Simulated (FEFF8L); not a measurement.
# TiAs: extended fine structure at the Ti K edge

TiAs in the hexagonal space group P6₃/mmc; a = 3.680 Å and c = 6.024 Å. The EXAFS of the Ti atoms was computed with FEFF from the structure: scattering paths within 5.4 Å, amplitude factor 0.9. Left: the oscillations, weighted by k². Right: the size of their Fourier transform over k from 3 to 14.5 1/Å. Ticks at the foot mark the neighbours' distances.

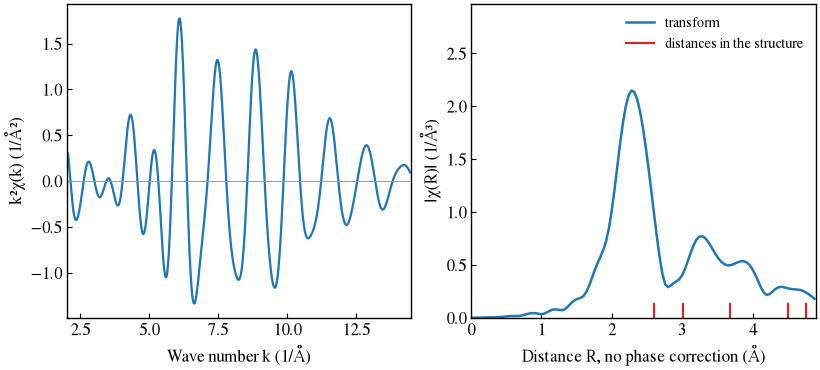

The nearest neighbours are six As at 2.60 Å, two Ti at 3.01 Å, six Ti at 3.68 Å and six As at 4.51 Å. The transform's peaks needn't stand at these distances: no phase correction is made, shells interfere, scattering over several neighbours adds peaks of its own, and a heavy neighbour alone can give two peaks. The curves are for 150 K; the thermal damping follows a Debye model with 280 K, an assumed value. As all pairs share one Debye temperature, stiff bonds come out too soft and soft ones too stiff. The cell is a computed one, so distances may differ a little from measured ones.

The run (FEFF8L, EXAFS paths, TiAs, core hole full) took 0.56 s on 1 thread of Arm Neoverse V1, shared host.
